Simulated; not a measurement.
# Free carriers and the phonons of AlN (P6_3mc), part 2 of 2

Aim: how far do free carriers move the optical modes of AlN (P6_3mc)?

DFT LDA, scalar-relativistic, plane waves, PAW; PAW set soft_1.

So far. Step 3 (Tight relaxation): The largest force component left is 0.030 meV/Å and the pressure is -0.002 GPa, within the tolerances set. The cell now holds 10.21 Å³/atom. Step 4 (Relaxation of a member: no carriers): The largest force component left is 0.075 meV/Å. The relaxed cell has a = 3.089, c = 4.943 Å (conventional setting).

The database entry behind the starting cell differs from later determinations by our own check (inner coordinate u about 0.002 short), so it need not match the best structure at ambient conditions.

### 5. Zone-centre modes of the member: no carriers

The force constants come from the linear response of the density to a displacement.

The zone-centre modes follow for no carriers.

File input.yaml:

```yaml
crystal:
  lattice:
    - [3.0886224674, 0.0, 0.0]
    - [-1.5443112337, 2.6748255195, 0.0]
    - [0.0, 0.0, 4.9431753232]
  atoms:
    - { symbol: "N", position: [0.3333333333, 0.6666666667, 0.3809902453] }
    - { symbol: "N", position: [0.6666666667, 0.3333333333, 0.8809902453] }
    - { symbol: Al, position: [0.3333333333, 0.6666666667, -0.0009902453] }
    - { symbol: Al, position: [0.6666666667, 0.3333333333, 0.4990097547] }
kpoints:
  mp_grid: { grid: [26, 26, 15] }
hamiltonian:
  xc: lda
  pseudopotentials: { kind: paw, paw: { folder: soft_1 }, xc_functional: pbe }
scf:
  occupations: { method: fermi_dirac, width: 0.03 }
output:
  eigenvalues: true
phonons:
  method: dfpt
```

On the command line:

```
> dft run input.yaml --threads 4 --pin off --max-ram 16384MiB --backend cpu --events-out ev --progress --plain --runs-dir out
```

Numbers of over 12 decimals in the logs are rounded to 6 here.

The program printed:

```text
[...]
Crystal: 4 atoms, lattice volume = 40.838 Å³
Basis set: ecut = 420 eV, 785 PW (Γ), exchange–correlation on 48×48×72 points (8 copies of the dense FFT grid, shifted against one another)
Bands: 12, of which v1, the nominal top of the filled ones, is band 8 counted from 1 (7 counted from 0)
Symmetry: 12 space group operations
k-points: 2640 of 10140 (irreducible under 2 space group operations, time reversal used)
[...]
SCF iter   1: F=—  HF=-1782.778135 eV  |F-HF|=—  |Δ(HF+E_count)|=         —  Δρ=1.38e-1  dr2=9.31e0  ethr=3.10e-3  ⟨swp⟩=5.7  Hψ=203183  notcnv=0
[...]
SCF iter   8: F=-1779.712738 eV  HF=-1779.712738 eV  |F-HF|=1.14e-12  |Δ(HF+E_count)|=  1.14e-10  Δρ=9.76e-8  dr2=2.80e-12  ethr=1.00e-12  ⟨swp⟩=3.9  Hψ=137335  notcnv=0
SCF 1 converged in 8 iterations: F = -1779.712738 eV  dr2 = 2.80e-12
[...]
DFPT response loops at Γ: preconditioner auto → none (the input reference at scf.mixing.eps_inf says where Resta's filter doesn't serve); β = 0.50; Broyden in place of MSR1
SCF converged after 8 iterations
Free energy (F): -1779.712738 eV
[...]
Internal energy: -1779.712738 eV  (E = F + TS)
E sigma→0 (E₀):  -1779.712738 eV
Fermi energy:    9.340043 eV
[...]
--- Band table (eV; the first three rows and the last of 2640) ---
  k-point 0: bands = [... 4 lower, 6.2090, 6.8672, 6.8672, 7.0952, 11.5110, 13.8318, 17.7538, 18.2026]
  k-point 1: bands = [... 4 lower, 6.2158, 6.8596, 6.8596, 6.9899, 11.5973, 13.8451, 17.7223, 18.1949]
  k-point 2: bands = [... 4 lower, 6.2358, 6.6976, 6.8370, 6.8370, 11.8318, 13.8817, 17.6339, 18.1780]
  k-point 2639: bands = [... 4 lower, 3.6614, 4.1345, 5.2334, 5.6910, 12.7589, 14.8251, 15.9802, 16.8803]
--- Phonons (Γ-DFPT): 4 representative perturbations + reference, on 2640 of 10140 k-points (Σ response iterations 12) ---
  k mesh reduced under 2 symmetry operations, with k and −k counted as one. Each operation leaves every solved perturbation unchanged. A smaller set is not used because it would not reduce the number of displacements times k-points to solve
  ASR residual: 5.968e-6 → 0.000e0 eV/Å²; symmetrization residual: 3.943e-6 eV/Å²
  ASR residual per site (eV/Å²): 5.97e-6 5.97e-6 5.57e-6 5.57e-6
  Γ frequencies (cm⁻¹): 0.00 0.00 0.00 239.53 239.53 553.56 620.93 667.53 667.53 678.90 678.90 729.81
  non-analytic LO–TO correction: not included (Born effective charges unavailable; polar crystals: no LO–TO splitting at Γ)
```

It took 2 min on 4 threads of Arm Neoverse V2, shared host; peak memory 3.9 GiB.

Reading the cycles: dr2 is the Hartree energy of the density residual (eV), the measure of convergence; HF is the Harris–Foulkes estimate of the energy, which meets the free energy F at convergence.

This step gave:

```
sum-rule residual before enforcement                    : 5.97e-6 eV/Å²
point group                                             : 6mm
highest optical mode at the zone centre (no LO-TO term) : 729.8 cm⁻¹
lowest optical zone-centre mode                         : 239.5 cm⁻¹
```

Without the LO-TO term. Patterns of degenerate modes are one choice out of their space. Modes at Γ, with each element's share of the kinetic energy:

```
mode  frequency (cm⁻¹)  symmetry  N %  Al %
   1               0.0  acoustic   34    66
   2               0.0  acoustic   34    66
   3               0.0  acoustic   34    66
   4             239.5        E2   29    71
   5             239.5        E2   29    71
   6             553.6        B1    0   100
   7             620.9        A1   66    34
   8             667.5        E2   71    29
   9             667.5        E2   71    29
  10             678.9        E1   66    34
  11             678.9        E1   66    34
  12             729.8        B1  100     0
```

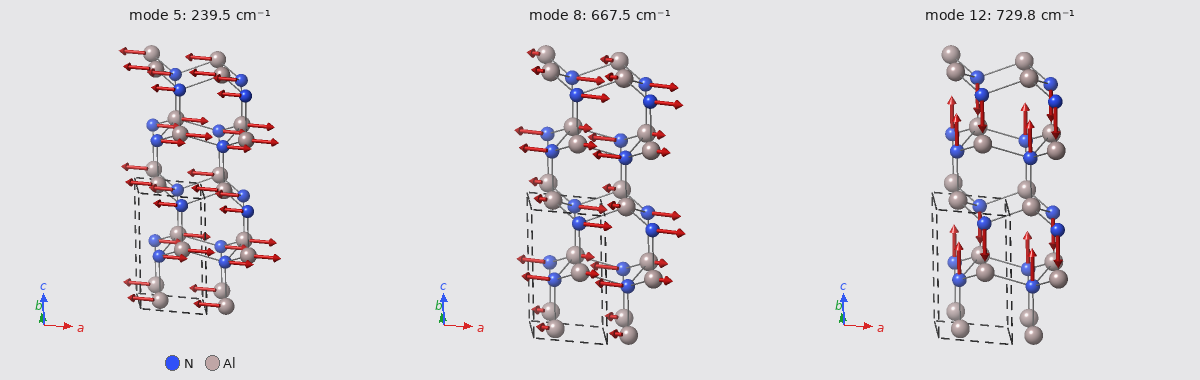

Displacement patterns of modes 5, 8 and 12 at Γ; arrows are exaggerated. 2×2×2 cells are drawn. Some periodic images of atoms are drawn too.

Without the LO-TO term the lowest optical mode is real, 240 cm⁻¹, and the highest lies at 729.8 cm⁻¹.

### 6. A member of the series: 15 × 10²⁰ electrons per cm³

The cell of the neutral crystal is kept with 15 × 10²⁰ electrons per cm³, balanced by a uniform background. The bands are sampled on 26×26×15 points with Fermi-Dirac filling of 0.03 eV.

Edit input.yaml of step 5 so:

```diff
@@ -10,2 +10,3 @@
     - { symbol: Al, position: [0.6666666667, 0.3333333333, 0.4990097547] }
+total_charge: -0.061257
 kpoints:
@@ -18,4 +19,8 @@
 output:
+  forces: true
+  stress: true
   eigenvalues: true
-phonons:
-  method: dfpt
+relax:
+  adjacent_minimum: "off"
+  f_tol: 0.001
+  max_steps: 60
```

The program printed:

```text
[...]
Crystal: 4 atoms, lattice volume = 40.838 Å³
Basis set: ecut = 420 eV, 785 PW (Γ)
Bands: 13, of which v1, the nominal top of the filled ones, is band 8 counted from 1 (7 counted from 0)
Symmetry: 12 space group operations
[...]
k-points: 560 of 10140 (time reversal used)
[...]
--- Relaxed structure (4 steps of the walk, 4 accepted, 0 SCFs on fresh bases) ---
  F+E_penalty+E_count = -1778.97690637 eV   max|allowed force component| = 2.179e-4 eV/Å
  atoms:
    - { symbol: N, position: [0.333333, 0.666667, 0.380806] }
    - { symbol: N, position: [0.666667, 0.333333, 0.880806] }
    - { symbol: Al, position: [0.333333, 0.666667, -0.000805549] }
    - { symbol: Al, position: [0.666667, 0.333333, 0.499194] }
[key lines of the parts left out:]
SCF converged after 6 iterations
Free energy (F): -1778.976906 eV
Fermi energy:    12.130009 eV
P = ⅓ Tr σ = -0.4813 GPa (-4.813 kbar)
```

The job ended after 25 s (4 threads; peak memory 0.65 GiB).

Hardly anything moved in the relaxation; the energy changed by under 0.2 meV an atom.

The largest force component left is 0.22 meV/Å.

### 7. Modes of this member: 15 × 10²⁰ electrons per cm³

The zone-centre modes follow for 15 × 10²⁰ electrons per cm³.

input.yaml, the sections that differ from step 6:

```yaml
crystal:
  lattice:
    - [3.0886224674, 0.0, 0.0]
    - [-1.5443112337, 2.6748255195, 0.0]
    - [0.0, 0.0, 4.9431753232]
  atoms:
    - { symbol: "N", position: [0.3333333333, 0.6666666667, 0.3808055487] }
    - { symbol: "N", position: [0.6666666667, 0.3333333333, 0.8808055487] }
    - { symbol: Al, position: [0.3333333333, 0.6666666667, -0.0008055487] }
    - { symbol: Al, position: [0.6666666667, 0.3333333333, 0.4991944513] }
output:
  eigenvalues: true
phonons:
  method: dfpt
# total_charge, kpoints, hamiltonian, scf: as in step 6
# relax: removed
```

The program printed:

```text
[...]
Crystal: 4 atoms, lattice volume = 40.838 Å³
Basis set: ecut = 420 eV, 785 PW (Γ), exchange–correlation on 48×48×72 points (8 copies of the dense FFT grid, shifted against one another)
Bands: 13, of which v1, the nominal top of the filled ones, is band 8 counted from 1 (7 counted from 0)
Symmetry: 12 space group operations
k-points: 2640 of 10140 (irreducible under 2 space group operations, time reversal used)
[...]
k-point 1: bands = [... 4 lower, 6.2044, 6.8486, 6.8486, 6.9720, 11.5724, 13.8182, 17.6960, 18.1712, ... 1 higher]
  k-point 2: bands = [... 4 lower, 6.2244, 6.6796, 6.8260, 6.8260, 11.8069, 13.8550, 17.6077, 18.1544, ... 1 higher]
  k-point 2639: bands = [... 4 lower, 3.6429, 4.1180, 5.2196, 5.6737, 12.7256, 14.7998, 15.9614, 16.8578, ... 1 higher]
[...]
ASR residual: 5.287e-5 → 0.000e0 eV/Å²; symmetrization residual: 1.326e-5 eV/Å²
  ASR residual per site (eV/Å²): 5.29e-5 5.29e-5 2.28e-5 2.28e-5
[...]
[key lines of the parts left out:]
SCF converged after 8 iterations
Free energy (F): -1778.976907 eV
Fermi energy:    12.130010 eV
```

It took 2.1 min on 4 threads; peak memory 4 GiB; 7.8 min of CPU time.

Numbers from this step:

```
sum-rule residual before enforcement                    : 5.29e-5 eV/Å²
highest optical mode at the zone centre (no LO-TO term) : 715.2 cm⁻¹
lowest optical zone-centre mode                         : 232.5 cm⁻¹
```

Without the LO-TO term. Patterns of degenerate modes are one choice out of their space. Modes at Γ, with each element's share of the kinetic energy:

```
mode  frequency (cm⁻¹)  symmetry  N %  Al %
   1               0.0  acoustic   34    66
   2               0.0  acoustic   34    66
   3               0.0  acoustic   34    66
   4             232.5        E2   30    70
   5             232.5        E2   30    70
   6             546.0        B1    0   100
   7             619.7        A1   66    34
   8             661.8        E2   70    30
   9             661.8        E2   70    30
  10             675.1        E1   66    34
  11             675.1        E1   66    34
  12             715.2        B1  100     0
```

Without the LO-TO term the lowest optical mode is real, 232 cm⁻¹, and the highest lies at 715.2 cm⁻¹.

Between step 5 and this run (carriers 15 × 10²⁰ cm⁻³) the value for the highest optical mode at the zone centre (no LO-TO term) moves from 730 cm⁻¹ to 715 cm⁻¹ (-2 %).

### 8. A check on a coarser mesh: 2 × 10²⁰ electrons per cm³

To see what the mesh is worth, the run for 2 × 10²⁰ electrons per cm³ is repeated on 21×21×12 points.

input.yaml, the sections that differ from step 7:

```yaml
crystal:
  lattice:
    - [3.0886224674, 0.0, 0.0]
    - [-1.5443112337, 2.6748255195, 0.0]
    - [0.0, 0.0, 4.9431753232]
  atoms:
    - { symbol: "N", position: [0.3333333333, 0.6666666667, 0.3809902453] }
    - { symbol: "N", position: [0.6666666667, 0.3333333333, 0.8809902453] }
    - { symbol: Al, position: [0.3333333333, 0.6666666667, -0.0009902453] }
    - { symbol: Al, position: [0.6666666667, 0.3333333333, 0.4990097547] }
total_charge: -0.008168
kpoints:
  mp_grid: { grid: [21, 21, 12] }
# hamiltonian, scf, output, phonons: as in step 7
```

The program printed:

```text
[...]
Crystal: 4 atoms, lattice volume = 40.838 Å³
Basis set: ecut = 420 eV, 785 PW (Γ), exchange–correlation on 48×48×72 points (8 copies of the dense FFT grid, shifted against one another)
Bands: 13, of which v1, the nominal top of the filled ones, is band 8 counted from 1 (7 counted from 0)
Symmetry: 12 space group operations
k-points: 1397 of 5292 (irreducible under 2 space group operations, time reversal used)
[...]
k-point 1: bands = [... 4 lower, 6.2193, 6.8553, 6.8553, 6.9324, 11.6415, 13.8493, 17.7031, 18.1878, ... 1 higher]
  k-point 2: bands = [... 4 lower, 6.2504, 6.4973, 6.8205, 6.8205, 11.9860, 13.9031, 17.5722, 18.1675, ... 1 higher]
  k-point 1396: bands = [... 4 lower, 4.2189, 4.2189, 6.0599, 6.0599, 13.6625, 13.6625, 16.2406, 16.2406, ... 1 higher]
[...]
ASR residual: 1.387e-5 → 0.000e0 eV/Å²; symmetrization residual: 4.241e-6 eV/Å²
  ASR residual per site (eV/Å²): 1.39e-5 1.39e-5 1.34e-5 1.34e-5
[...]
[key lines of the parts left out:]
SCF converged after 8 iterations
Free energy (F): -1779.617035 eV
Fermi energy:    11.859858 eV
```

Elapsed: 68 s, on 4 threads; peak memory 2.3 GiB; 4.2 min of CPU time.

Numbers from this step:

```
sum-rule residual before enforcement                    : 1.39e-5 eV/Å²
highest optical mode at the zone centre (no LO-TO term) : 728.2 cm⁻¹
lowest optical zone-centre mode                         : 238.9 cm⁻¹
```

The highest mode comes at 728.2 cm⁻¹, against 728.2 cm⁻¹ on 26×26×15 points.

### 9. A check on a coarser mesh: 10 × 10²⁰ electrons per cm³

To see what the mesh is worth, the run for 10 × 10²⁰ electrons per cm³ is repeated on 21×21×12 points.

input.yaml, the sections that differ from step 8:

```yaml
crystal:
  lattice:
    - [3.0886224674, 0.0, 0.0]
    - [-1.5443112337, 2.6748255195, 0.0]
    - [0.0, 0.0, 4.9431753232]
  atoms:
    - { symbol: "N", position: [0.3333333333, 0.6666666667, 0.3808813061] }
    - { symbol: "N", position: [0.6666666667, 0.3333333333, 0.8808813061] }
    - { symbol: Al, position: [0.3333333333, 0.6666666667, -0.0008813061] }
    - { symbol: Al, position: [0.6666666667, 0.3333333333, 0.4991186939] }
total_charge: -0.040838
# kpoints, hamiltonian, scf, output, phonons: as in step 8
```

The program printed:

```text
[...]
Crystal: 4 atoms, lattice volume = 40.838 Å³
Basis set: ecut = 420 eV, 785 PW (Γ), exchange–correlation on 48×48×72 points (8 copies of the dense FFT grid, shifted against one another)
Bands: 13, of which v1, the nominal top of the filled ones, is band 8 counted from 1 (7 counted from 0)
Symmetry: 12 space group operations
k-points: 1397 of 5292 (irreducible under 2 space group operations, time reversal used)
[...]
k-point 1: bands = [... 4 lower, 6.2137, 6.8499, 6.8499, 6.9228, 11.6283, 13.8350, 17.6891, 18.1752, ... 1 higher]
  k-point 2: bands = [... 4 lower, 6.2448, 6.4877, 6.8151, 6.8151, 11.9728, 13.8888, 17.5582, 18.1549, ... 1 higher]
  k-point 1396: bands = [... 4 lower, 4.2105, 4.2105, 6.0515, 6.0515, 13.6484, 13.6484, 16.2287, 16.2287, ... 1 higher]
[...]
ASR residual: 4.592e-5 → 0.000e0 eV/Å²; symmetrization residual: 4.913e-6 eV/Å²
  ASR residual per site (eV/Å²): 4.59e-5 4.59e-5 7.16e-6 7.16e-6
[...]
[key lines of the parts left out:]
SCF converged after 8 iterations
Free energy (F): -1779.224144 eV
Fermi energy:    12.087124 eV
```

Wall time 68 s (4 threads); peak memory 2.3 GiB.

Numbers from this step:

```yaml
sum_rule_residual_before_enforcement: 4.59e-5 eV/Å²
highest_optical_mode_at_the_zone_centre_no_lo_to_term: 720.2 cm⁻¹
lowest_optical_zone_centre_mode: 234.2 cm⁻¹
```

The highest mode comes at 720.2 cm⁻¹, against 720.3 cm⁻¹ on 26×26×15 points.

### 10. The series together

The members are set side by side, also those not shown above.

Electrons count positive and holes negative; without the LO-TO term; modes are tracked from the neutral crystal by their patterns, and those within 0.3 cm⁻¹ of each other stand once; the cell of the neutral crystal is kept and the atoms are relaxed where symmetry leaves them free; all runs use 26×26×15 k points and Fermi-Dirac smearing of 0.03 eV. Optical modes along the series:

```
carriers (10²⁰ cm⁻³)  mode 4 E2 (cm⁻¹)  mode 6 B1 (cm⁻¹)  mode 7 A1 (cm⁻¹)  mode 8 E2 (cm⁻¹)  mode 10 E1 (cm⁻¹)  mode 12 B1 (cm⁻¹)
                   0             239.5             553.6             620.9             667.5              678.9              729.8
                   1             239.2             552.7             620.7             667.3              678.6                729
                   2             238.9             551.8             620.5               667              678.4              728.2
                   4             237.9             550.4             620.1             666.2              677.8              726.5
                   6             236.6             549.6             619.6             665.1              677.3              724.5
                  10             234.3               548             619.2             663.3              676.3              720.3
                  15             232.5               546             619.7             661.8              675.1              715.2
```

### 11. Outcome

```json
{
  "members": "7",
  "mode that changes most, in cm⁻¹": "mode 12 B1",
  "its frequency without carriers": "729.81 cm⁻¹",
  "its frequency at 15 × 10²⁰ cm⁻³": "715.21 cm⁻¹"
}
```

**Reading.** At 15 × 10²⁰ electrons per cm³ the largest change in cm⁻¹ is that of mode 12 B1, -14.60 cm⁻¹ from 729.81 cm⁻¹. At 2 and 10 × 10²⁰ cm⁻³ the coarser mesh moves the optical modes by up to 0.25 cm⁻¹, a measure of the error left by the mesh there. The response is adiabatic: the carriers follow the ions at once. Where they cannot, as for a zone-centre mode faster than their scattering, measured shifts differ, and line shapes are not given here. The background stands for dopants without their size, scattering or local bonds, and the cell is that of the neutral crystal, although carriers also change the volume at rest, which would shift the modes as well. In a polar crystal the carriers also screen the field of the longitudinal modes, often the largest effect; only modes without that field are treated here. These are harmonic frequencies of a static lattice, with warm electrons: anharmonic shifts, linewidths and thermal expansion are left out. The PAW files were made for PBE; the program adapts parts of them to the functional of the run, but their partial waves stay those of PBE, an approximation that was not tested in this session. Only the zone centre was solved, so an instability at another wavevector cannot show here.

[Logs are printed without paths, hosts, clocks, repeated set-up lines and the standing remarks that a program may print on its own settings, such as how far it seeks lower states.]

[Hosts, paths, dates, database ids (printed as entryN), source tags and the programs' standing remarks are cut or masked in the printed files.]
